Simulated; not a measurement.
# CS2: under pressure, part 3 of 4

Aim: for CS2, follow cell and modes under pressure.

DFT PBE+D3(BJ), scalar-relativistic, plane waves, PAW.

## 4. The cell under 5 GPa

At a set pressure the run lowers the enthalpy E + PV, so the energy alone may rise along the way.

input.yaml reads:

```yaml
crystal:
  lattice:
    - [2.7451734812, -2.4961396623, 0.0]
    - [2.7451734812, 2.4961396623, 0.0]
    - [0.0, 0.0, 8.2184327824]
  atoms:
    - { symbol: C, position: [0.0, 0.0, 0.0] }
    - { symbol: C, position: [0.5, 0.5, 0.5] }
    - { symbol: S, position: [0.7733060997, 0.2266939003, 0.1299784857] }
    - { symbol: S, position: [0.7266939003, 0.2733060997, 0.6299784857] }
    - { symbol: S, position: [0.2733060997, 0.7266939003, 0.3700215143] }
    - { symbol: S, position: [0.2266939003, 0.7733060997, 0.8700215143] }
basis:
  ecutwfc: 420
kpoints:
  mp_grid: { grid: [8, 8, 4] }
hamiltonian:
  xc: pbe
  dispersion: d3bj
scf:
  occupations: { method: fixed }
output:
  forces: true
  stress: true
  eigenvalues: true
  write_density: true
  write_potential: true
  elf: true
  volumetric_format: npy
relax:
  adjacent_minimum: "off"
  f_tol: 0.002
  max_steps: 60
  cell: { stress_tol: 0.02, p_target: 5.0 }
```

Command:

```sh
> dft run input.yaml --threads 4 --pin off --max-ram 10240MiB --backend cpu --events-out ev --progress --plain --runs-dir out
```

Standard output:

```text
Warning: RAYON_NUM_THREADS=4 ignored (pool sized by the plan → 4); use --threads N
Engine: dft, x86_64-unknown-linux-gnu
Pseudopotentials: kind: paw
Pseudopotential: C, paw, valence charge 4, recommended cutoff 420 eV (normal), C.paw
Pseudopotential: S, paw, valence charge 6, recommended cutoff 420 eV (normal), S.paw
Functional definition: PBE
  parameter kappa = 0.804
  parameter beta = 0.06672455060314922
  exchange = pbe_x(kappa = kappa, mu = beta*pi^2/3)
  correlation = pbe_c(beta = beta)
Crystal: 6 atoms, lattice volume = 112.631 Å³
Basis set: ecut = 420 eV, 2207 PW (Γ), exchange–correlation on 50×50×120 points (8 copies of the dense FFT grid, shifted against one another)
Bands: 22, of which v1, the nominal top of the filled ones, is band 16 counted from 1 (15 counted from 0)
Symmetry: 8 space group operations
Space group: Cmce (ITA 64), of the structure as read, at distance tolerance 4.8e-5 Å
k-points: 63 of 256
Non-local potential: C, projectors of the file, l = 0: 2, l = 1: 2, l = 2: 1
Non-local potential: S, projectors of the file, l = 0: 2, l = 1: 2, l = 2: 2
PAW form: soft (Blöchl's): semilocal exchange-correlation on the pseudo side does not see the compensation charge
PAW one-centre angular grid: C, 110 points (default); XC on 64 Gauss nodes
PAW one-centre angular grid: S, 110 points (default); XC on 64 Gauss nodes
Initial density: superposition of atomic densities (neutral atoms: chi_scale 0, normalization atom), corrected by the library's trained network
Initial wavefunctions: pseudopotential atomic-orbital guess
Functional: x = pbe(κ = 0.804, μ = 0.2195149727645171), c = pbe(β = 0.06672455060314922)
SCF iter   1: F=—  HF=-4108.757817 eV  |F-HF|=—  |Δ(HF+E_count)|=         —  Δρ=2.55e-3  dr2=8.25e-3  ethr=1.77e-3  ⟨swp⟩=5.0  Hψ=6301  notcnv=0  defer=248
preconditioner: auto → none  [insulator: Δε(μ)=1.707 eV  Ē_g=10.459 eV  n_scr=16 (ndim 8)  ℏωp=19.8 eV  f_vac=0.000  ε∞_Penn≈4.6]
SCF iter   2: F=—  HF=-4108.744563 eV  |F-HF|=—  |Δ(HF+E_count)|=   1.33e-2  Δρ=1.43e-3  dr2=2.46e-3  ethr=2.58e-5  ⟨swp⟩=2.3  Hψ=2815  notcnv=0  defer=252
SCF iter   3: F=—  HF=-4108.744667 eV  |F-HF|=—  |Δ(HF+E_count)|=   1.04e-4  Δρ=7.29e-4  dr2=6.92e-4  ethr=7.69e-6  ⟨swp⟩=2.0  Hψ=2396  notcnv=0  defer=252
SCF iter   4: F=—  HF=-4108.745137 eV  |F-HF|=—  |Δ(HF+E_count)|=   4.70e-4  Δρ=2.93e-4  dr2=8.24e-5  ethr=2.16e-6  ⟨swp⟩=2.0  Hψ=2016  notcnv=0  defer=129
SCF iter   5: F=—  HF=-4108.745369 eV  |F-HF|=—  |Δ(HF+E_count)|=   2.32e-4  Δρ=8.67e-5  dr2=4.57e-6  ethr=2.57e-7  ⟨swp⟩=2.0  Hψ=2272  notcnv=0  defer=125
SCF iter   6: F=—  HF=-4108.745388 eV  |F-HF|=—  |Δ(HF+E_count)|=   1.89e-5  Δρ=1.77e-5  dr2=3.09e-7  ethr=1.43e-8  ⟨swp⟩=2.4  Hψ=2177  notcnv=0  defer=125
SCF iter   7: F=-4108.745388 eV  HF=-4108.745388 eV  |F-HF|=6.20e-9  |Δ(HF+E_count)|=   5.89e-7  Δρ=3.00e-6  dr2=6.62e-9  ethr=3.13e-10  ⟨swp⟩=15.1  Hψ=11921  notcnv=0
SCF 1 converged in 7 iterations: F = -4108.745388 eV  dr2 = 6.62e-9
relax step   1: F+E_penalty+E_count = -4108.74538813 eV  Δ(F+E_penalty+E_count) = +0.000e0 eV  max|allowed force component| = 3.870e-2 eV/Å  Δτ_max = 0.0000 Å  P = +5.090 GPa  Ω = 112.631 Å³  (7 SCF iters, dr2 threshold 1.00e-7 eV, accepted)
Crystal: 6 atoms, lattice volume = 113.237 Å³
Basis set: ecut = 420 eV, 2215 PW (Γ), exchange–correlation on 50×50×120 points (8 copies of the dense FFT grid, shifted against one another)
Initial density: handed on by an earlier stage of this run
Initial wavefunctions: those handed on with the density
iter 1 solved again at ethr=6.41e-5 eV; its pass at ethr=3.10e-3 eV (dr2=2.05e-2 eV) is discarded
SCF iter   1: F=—  HF=-4108.745501 eV  |F-HF|=—  |Δ(HF+E_count)|=         —  Δρ=5.23e-3  dr2=1.73e-2  ethr=6.41e-5  ⟨swp⟩=2.0  Hψ=7450  notcnv=0  defer=246
preconditioner: auto → none  [insulator: Δε(μ)=1.676 eV  Ē_g=10.439 eV  n_scr=16 (ndim 8)  ℏωp=19.7 eV  f_vac=0.000  ε∞_Penn≈4.6]
SCF iter   2: F=—  HF=-4108.742787 eV  |F-HF|=—  |Δ(HF+E_count)|=   2.71e-3  Δρ=2.62e-3  dr2=5.25e-3  ethr=5.42e-5  ⟨swp⟩=2.5  Hψ=2218  notcnv=0  defer=252
SCF iter   3: F=—  HF=-4108.742743 eV  |F-HF|=—  |Δ(HF+E_count)|=   4.45e-5  Δρ=1.68e-3  dr2=3.98e-3  ethr=1.64e-5  ⟨swp⟩=2.3  Hψ=2410  notcnv=0  defer=252
SCF iter   4: F=—  HF=-4108.741967 eV  |F-HF|=—  |Δ(HF+E_count)|=   7.76e-4  Δρ=2.55e-4  dr2=2.91e-5  ethr=1.24e-5  ⟨swp⟩=2.0  Hψ=2138  notcnv=0  defer=252
SCF iter   5: F=—  HF=-4108.741964 eV  |F-HF|=—  |Δ(HF+E_count)|=   2.82e-6  Δρ=8.10e-5  dr2=3.67e-6  ethr=9.11e-8  ⟨swp⟩=2.6  Hψ=2075  notcnv=0  defer=125
SCF iter   6: F=—  HF=-4108.741964 eV  |F-HF|=—  |Δ(HF+E_count)|=   1.35e-7  Δρ=9.71e-6  dr2=1.40e-7  ethr=1.15e-8  ⟨swp⟩=2.3  Hψ=2227  notcnv=0  defer=125
SCF iter   7: F=-4108.741964 eV  HF=-4108.741964 eV  |F-HF|=2.33e-10  |Δ(HF+E_count)|=   3.61e-8  Δρ=2.49e-6  dr2=4.81e-9  ethr=2.93e-10  ⟨swp⟩=14.7  Hψ=11881  notcnv=0
SCF 2 converged in 7 iterations: F = -4108.741964 eV  dr2 = 4.81e-9
relax step   2: F+E_penalty+E_count = -4108.74196431 eV  Δ(F+E_penalty+E_count) = +3.424e-3 eV  max|allowed force component| = 2.121e-1 eV/Å  Δτ_max = 0.0845 Å  P = +4.708 GPa  Ω = 113.237 Å³  energy of the carried Pulay correction = -3.524e-4 eV  (7 SCF iters, dr2 threshold 9.36e-8 eV, rejected (line search))
Crystal: 6 atoms, lattice volume = 112.764 Å³
iter 1 solved again at ethr=3.65e-5 eV; its pass at ethr=3.10e-3 eV (dr2=1.17e-2 eV) is discarded
SCF iter   1: F=—  HF=-4108.752565 eV  |F-HF|=—  |Δ(HF+E_count)|=         —  Δρ=4.47e-3  dr2=1.24e-2  ethr=3.65e-5  ⟨swp⟩=2.0  Hψ=7861  notcnv=0  defer=250
preconditioner: auto → none  [insulator: Δε(μ)=1.735 eV  Ē_g=10.464 eV  n_scr=16 (ndim 8)  ℏωp=19.8 eV  f_vac=0.000  ε∞_Penn≈4.6]
SCF iter   2: F=—  HF=-4108.750527 eV  |F-HF|=—  |Δ(HF+E_count)|=   2.04e-3  Δρ=2.22e-3  dr2=3.55e-3  ethr=3.65e-5  ⟨swp⟩=2.3  Hψ=2161  notcnv=0  defer=252
SCF iter   3: F=—  HF=-4108.750482 eV  |F-HF|=—  |Δ(HF+E_count)|=   4.50e-5  Δρ=1.36e-3  dr2=2.49e-3  ethr=1.11e-5  ⟨swp⟩=2.2  Hψ=2409  notcnv=0  defer=252
SCF iter   4: F=—  HF=-4108.750002 eV  |F-HF|=—  |Δ(HF+E_count)|=   4.80e-4  Δρ=2.16e-4  dr2=2.31e-5  ethr=7.78e-6  ⟨swp⟩=2.0  Hψ=2139  notcnv=0  defer=252
SCF iter   5: F=—  HF=-4108.750117 eV  |F-HF|=—  |Δ(HF+E_count)|=   1.15e-4  Δρ=6.96e-5  dr2=2.65e-6  ethr=7.21e-8  ⟨swp⟩=2.5  Hψ=2045  notcnv=0  defer=125
SCF iter   6: F=—  HF=-4108.750118 eV  |F-HF|=—  |Δ(HF+E_count)|=   1.37e-6  Δρ=8.16e-6  dr2=8.89e-8  ethr=8.28e-9  ⟨swp⟩=2.3  Hψ=2224  notcnv=0  defer=125
SCF iter   7: F=—  HF=-4108.750118 eV  |F-HF|=—  |Δ(HF+E_count)|=   2.56e-8  Δρ=1.88e-6  dr2=2.49e-9  ethr=2.78e-10  ⟨swp⟩=2.4  Hψ=2225  notcnv=0  defer=125
SCF iter   8: F=—  HF=-4108.750118 eV  |F-HF|=—  |Δ(HF+E_count)|=  5.82e-10  Δρ=4.47e-7  dr2=1.25e-10  ethr=7.77e-12  ⟨swp⟩=2.4  Hψ=2293  notcnv=0  defer=125
SCF iter   9: F=-4108.750118 eV  HF=-4108.750118 eV  |F-HF|=0.00e0  |Δ(HF+E_count)|=  9.09e-11  Δρ=5.15e-8  dr2=1.74e-12  ethr=1.00e-12  ⟨swp⟩=12.4  Hψ=9614  notcnv=0
SCF 3 converged in 9 iterations: F = -4108.750118 eV  dr2 = 1.74e-12
relax step   3: F+E_penalty+E_count = -4108.75011829 eV  Δ(F+E_penalty+E_count) = -4.730e-3 eV  max|allowed force component| = 1.700e-2 eV/Å  Δτ_max = 0.0111 Å  P = +5.057 GPa  Ω = 112.764 Å³  energy of the carried Pulay correction = -7.739e-5 eV  (9 SCF iters, accepted)
[... 8 lines left out ...]
relax step   4: F+E_penalty+E_count = -4108.74905369 eV  Δ(F+E_penalty+E_count) = +1.065e-3 eV  max|allowed force component| = 1.390e-2 eV/Å  Δτ_max = 0.0006 Å  P = +5.055 GPa  Ω = 112.725 Å³  energy of the carried Pulay correction = -5.494e-5 eV  (4 SCF iters, dr2 threshold 6.70e-8 eV, accepted)
[... 11 lines left out ...]
relax step   5: F+E_penalty+E_count = -4108.74643529 eV  Δ(F+E_penalty+E_count) = +2.618e-3 eV  max|allowed force component| = 9.909e-3 eV/Å  Δτ_max = 0.0013 Å  P = +5.004 GPa  Ω = 112.627 Å³  energy of the carried Pulay correction = +2.082e-6 eV  (6 SCF iters, dr2 threshold 5.74e-8 eV, accepted)
[... 9 lines left out ...]
relax step   6: F+E_penalty+E_count = -4108.74518512 eV  Δ(F+E_penalty+E_count) = +1.250e-3 eV  max|allowed force component| = 3.236e-3 eV/Å  Δτ_max = 0.0017 Å  P = +5.050 GPa  Ω = 112.584 Å³  energy of the carried Pulay correction = +2.731e-5 eV  (5 SCF iters, dr2 threshold 6.14e-9 eV, accepted)
[... 10 lines left out ...]
relax step   7: F+E_penalty+E_count = -4108.74962434 eV  Δ(F+E_penalty+E_count) = -4.439e-3 eV  max|allowed force component| = 4.540e-4 eV/Å  Δτ_max = 0.0025 Å  P = +4.996 GPa  Ω = 112.727 Å³  energy of the carried Pulay correction = -5.577e-5 eV  (5 SCF iters, dr2 threshold 1.70e-8 eV, accepted)
[... 12 lines left out ...]
relax step   8: F+E_penalty+E_count = -4108.74922723 eV  Δ(F+E_penalty+E_count) = +3.971e-4 eV  max|allowed force component| = 1.537e-3 eV/Å  Δτ_max = 0.0011 Å  P = +4.994 GPa  Ω = 112.713 Å³  energy of the carried Pulay correction = -4.805e-5 eV  (8 SCF iters, accepted)
Initial wavefunctions: pseudopotential atomic-orbital guess (no wavefunctions were taken with the density)
iter 1 solved again at ethr=8.61e-7 eV; its pass at ethr=3.10e-3 eV (dr2=2.76e-4 eV) is discarded
SCF iter   1: F=—  HF=-4108.749274 eV  |F-HF|=—  |Δ(HF+E_count)|=         —  Δρ=4.21e-5  dr2=1.90e-7  ethr=8.61e-7  ⟨swp⟩=3.0  Hψ=10095  notcnv=0  defer=252
eigensolver tolerance schedule: the retry pair's looser diagonalisation over-reported the residual by 1450.09 of it (diagonalisation noise at 0.68 of the residual, at the tolerance the schedule requests for it); recorded, not acted on — ethr = c·dr2/N_el stays at c = 1.0e-1
preconditioner: auto → none  [insulator: Δε(μ)=1.839 eV  Ē_g=10.451 eV  n_scr=16 (ndim 8)  ℏωp=19.8 eV  f_vac=0.000  ε∞_Penn≈4.6]
SCF iter   2: F=—  HF=-4108.749408 eV  |F-HF|=—  |Δ(HF+E_count)|=   1.34e-4  Δρ=2.15e-5  dr2=4.92e-8  ethr=5.94e-10  ⟨swp⟩=2.9  Hψ=2503  notcnv=0  defer=248
SCF iter   3: F=—  HF=-4108.749408 eV  |F-HF|=—  |Δ(HF+E_count)|=   4.27e-7  Δρ=3.18e-6  dr2=1.99e-8  ethr=1.54e-10  ⟨swp⟩=2.0  Hψ=2269  notcnv=0  defer=248
SCF iter   4: F=—  HF=-4108.749408 eV  |F-HF|=—  |Δ(HF+E_count)|=   4.02e-9  Δρ=1.12e-6  dr2=1.36e-9  ethr=6.23e-11  ⟨swp⟩=2.3  Hψ=2250  notcnv=0  defer=248
SCF iter   5: F=—  HF=-4108.749408 eV  |F-HF|=—  |Δ(HF+E_count)|=  1.73e-11  Δρ=3.22e-7  dr2=5.59e-11  ethr=4.25e-12  ⟨swp⟩=2.3  Hψ=2261  notcnv=0  defer=248
SCF iter   6: F=-4108.749408 eV  HF=-4108.749408 eV  |F-HF|=3.64e-12  |Δ(HF+E_count)|=  1.91e-11  Δρ=9.16e-8  dr2=3.18e-12  ethr=1.00e-12  ⟨swp⟩=12.1  Hψ=9184  notcnv=0
SCF 9 converged in 6 iterations: F = -4108.749408 eV  dr2 = 3.18e-12
relax step   9: F+E_penalty+E_count = -4108.74940806 eV  Δ(F+E_penalty+E_count) = -1.808e-4 eV  max|allowed force component| = 1.518e-3 eV/Å  Δτ_max = 0.0000 Å  P = +4.996 GPa  Ω = 112.713 Å³  stress off target by 1.96e-2 GPa  SCF on the basis re-selected at this cell (its energy is not comparable with the rows above)  (6 SCF iters)
basis re-selected at this cell: Δ(F+E_penalty+E_count) = -1.808e-4 eV, ΔP = +0.002 GPa vs the last step (what re-selecting the basis moved, of the pressure what is left beyond the Pulay correction that the steps carried, after the strain that the cell walked since its last selection, with what the two solves' SCF thresholds leave and, on support functions, any second-order correction that the steps lacked; it is no measure of the basis error at this ecutwfc). This SCF's stress stands 1.96e-2 GPa from its target on what of the cell is left free (relax.cell.stress_tol is 2.00e-2 GPa) and its largest allowed force component is 1.52e-3 eV/Å (relax.f_tol is 2.00e-3 eV/Å): within both
SCF converged after 6 iterations
Free energy (F): -4108.749408 eV
Harris-Foulkes:  -4108.749408 eV  (|F-HF|=3.64e-12)
Internal energy: -4108.749408 eV  (E = F + TS)
E sigma→0 (E₀):  -4108.749408 eV
Fermi energy:    3.768304 eV
--- Per-component energies (eV) ---
  E_band       = -80.794800
  E_kinetic    = 600.471778
  E_local      = -864.311152  (includes V_loc(G=0)·N_el)
  E_nonlocal   = 172.511608
  E_hartree    = 252.871811
  E_xc         = -479.952646
  E_vxc        = -462.290004  (∫ρ·V_xc dr)
  E_paw        = -2599.615815  (= ΣΔE_a)
  E_vpaw       = -32.920682  (= ΣTr[D̂ρ^β])
  E_aug_tail   = 0.000020  (compensation charges beyond the density's cutoff)
  E_ewald      = -1189.324086
  E_disp       = -1.400926  (pairwise vdW)
  E_smearing   = -0.000000  (= −TS)
  E_closure    = 0.000000  (closes the sum)
  Σ components = -4108.749408   (vs F -4108.749408, Δ=0.00e0)
--- Forces (eV/Å), atoms counted from 1 ---
  atom   1  C      0.00000000     0.00000000     0.00000000
  atom   2  C      0.00000000     0.00000000     0.00000000
  atom   3  S      0.00000000    -0.00151824    -0.00143699
  atom   4  S      0.00000000     0.00151824    -0.00143699
  atom   5  S      0.00000000    -0.00151824     0.00143699
  atom   6  S      0.00000000     0.00151824     0.00143699
  max |Σ_I F_I| component: 8.33e-17 eV/Å
--- Stress (GPa, compression-positive) ---
        4.998913       0.000000      -0.000000
        0.000000       4.980414      -0.000000
       -0.000000      -0.000000       5.009562
  P = ⅓ Tr σ = 4.9963 GPa (49.963 kbar)
--- Band table (eV; the first three rows and the last of 63) ---
  k-point 0: bands = ["-12.3438", "-11.9589", "-9.9677", "-9.2874", "-3.6947", "-2.3463", "-2.1417", "-0.3849", "0.8784", "1.0356", "1.1444", "1.3987", "2.1918", "2.3904", "2.5045", "3.4259", "5.6070", "5.9586", "6.9374", "7.6664", "9.6678", "10.0343"]
  k-point 1: bands = ["-12.2972", "-12.0282", "-9.8576", "-9.3800", "-3.5903", "-2.8364", "-1.5754", "-0.4987", "0.7750", "0.9438", "1.1727", "1.3481", "2.2658", "2.4406", "2.6268", "3.2599", "5.8286", "6.1398", "6.7514", "7.3470", "9.9116", "10.3796"]
  k-point 2: bands = ["-12.1736", "-12.1736", "-9.6106", "-9.6106", "-3.2926", "-3.2926", "-0.9341", "-0.9341", "0.7799", "0.7799", "1.2503", "1.2503", "2.4040", "2.4040", "2.9241", "2.9241", "6.3047", "6.3047", "6.6816", "6.6816", "10.5258", "10.5258"]
  k-point 62: bands = ["-11.4969", "-11.4969", "-9.5974", "-9.5974", "-3.4000", "-3.4000", "-1.3434", "-1.3434", "-1.0229", "-1.0229", "-0.0718", "-0.0718", "1.9830", "1.9830", "2.4595", "2.4595", "7.0703", "7.0703", "7.6552", "7.6552", "9.7284", "9.7284"]
--- Relaxed structure (8 steps of the walk, 7 accepted, 1 SCFs on fresh bases) ---
  F+E_penalty+E_count = -4108.74940806 eV   max|allowed force component| = 1.518e-3 eV/Å   (the final SCF, on the basis selected at the relaxed cell)
  cell:  # Å, volume = 112.7134 Å³
    - [2.7305877017343216, -2.470543976450936, -1.7048677413467594e-18]
    - [2.7305877017343216, 2.470543976450936, -1.7048677413467899e-18]
    - [-5.103991070544582e-18, -4.981810320673513e-32, 8.354044658999037]
  atoms:
    - { symbol: C, position: [-2.8956771099004874e-20, 2.895677109900368e-20, -2.198720447868013e-21] }
    - { symbol: C, position: [0.5, 0.5, 0.5] }
    - { symbol: S, position: [0.7761501253097338, 0.22384987469026613, 0.13116458873377856] }
    - { symbol: S, position: [0.7238498746902661, 0.27615012530973393, 0.6311645887337786] }
    - { symbol: S, position: [0.27615012530973393, 0.7238498746902661, 0.36883541126622155] }
    - { symbol: S, position: [0.22384987469026613, 0.7761501253097338, 0.8688354112662213] }
```

Wall time 52 s (4 threads of Intel Xeon at 2.50GHz (Skylake/Cascade Lake), shared host); peak memory 0.52 GiB.

Relaxation path:

```csv
step,energy from step 1 (eV/cell),largest force component (eV/Å),pressure (GPa),volume (Å³)
1,0.0000,0.0387,5.09,112.63
2,0.0034,0.2121,4.71,113.24
3,-0.0047,0.0170,5.06,112.76
4,-0.0037,0.0139,5.05,112.73
5,-0.0010,0.0099,5.00,112.63
6,0.0002,0.0032,5.05,112.58
7,-0.0042,0.0005,5.00,112.73
8,-0.0038,0.0015,4.99,112.71
9,-0.0040,0.0015,5.00,112.71
```

Step 1 is the start. Step 9 repeats the geometry before it on a plane-wave basis chosen anew for that cell, so its energy need not be comparable with the rows above. Step 2 was tried and not accepted.

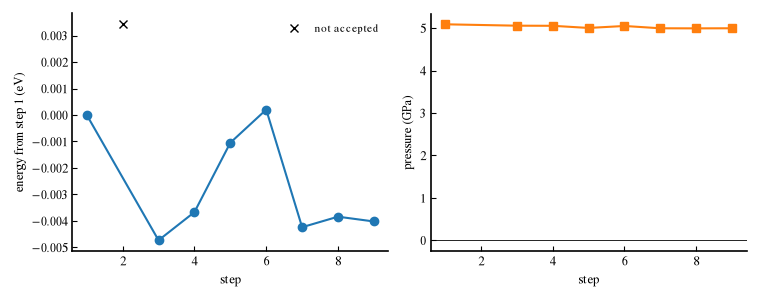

Energy and pressure along the relaxation.

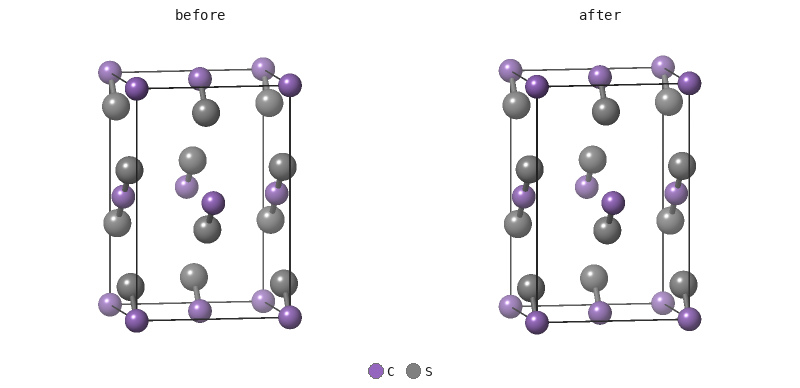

Before and after, at one scale.

Lengths and angles in the start's conventional setting:

«Before» is this run's own start.

|  | before | after | change |
| --- | --- | --- | --- |
| a (Å) | 5.490 | 5.461 | -0.5 % |
| b (Å) | 4.992 | 4.941 | -1.0 % |
| c (Å) | 8.218 | 8.354 | +1.7 % |
| volume (Å³/atom) | 18.77 | 18.79 | +0.1 % |
| shortest distance (Å) | 1.556 | 1.557 | 0.0 % |
| space group (0.01 Å) | Cmce | Cmce | same |

The run keeps the 8 symmetry operations of the start, so it could not have lowered the symmetry.

The maps below are laid out on this run's own conventional cell (a, b, c = 5.461, 4.941, 8.354 Å).

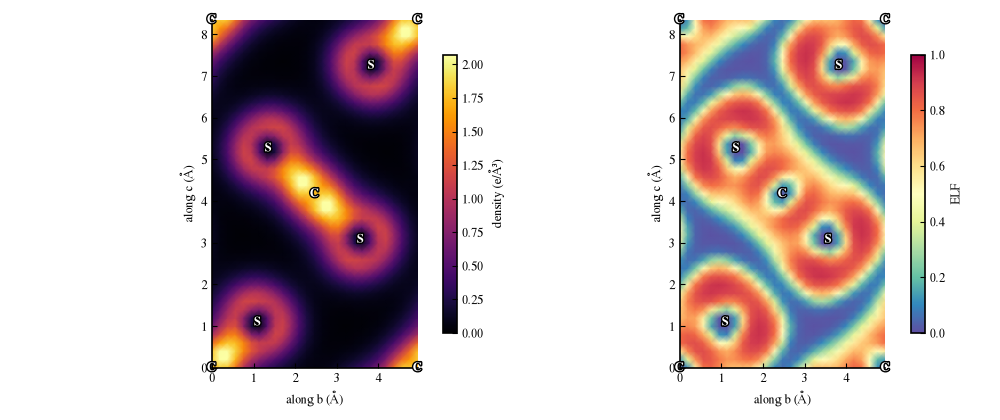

Density (left) and ELF (right) in a lattice plane of the grid's cell (edges 4.94 and 8.35 Å, at 0.000 of the third edge), which holds C and S. Only atoms in the plane are labelled. Both are smooth fields of the valence electrons: close to the nuclei they are not physical.

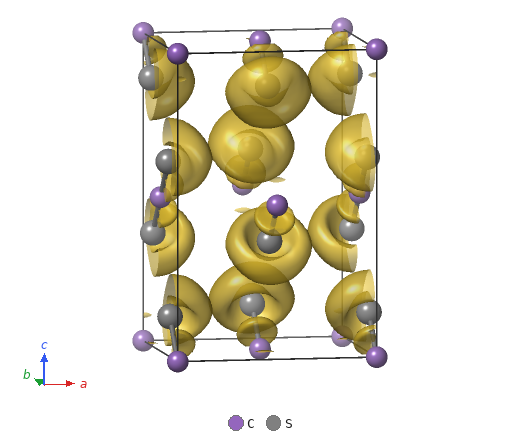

Surface of ELF = 0.81, drawn in one cell.

The highest ELF values outside the cores: 0.92 beside S, off the lines to its neighbours, 0.9 Å from S; 0.87 on the C–S line, 0.7 Å from C.

(Part 3 of 4 ends here.)
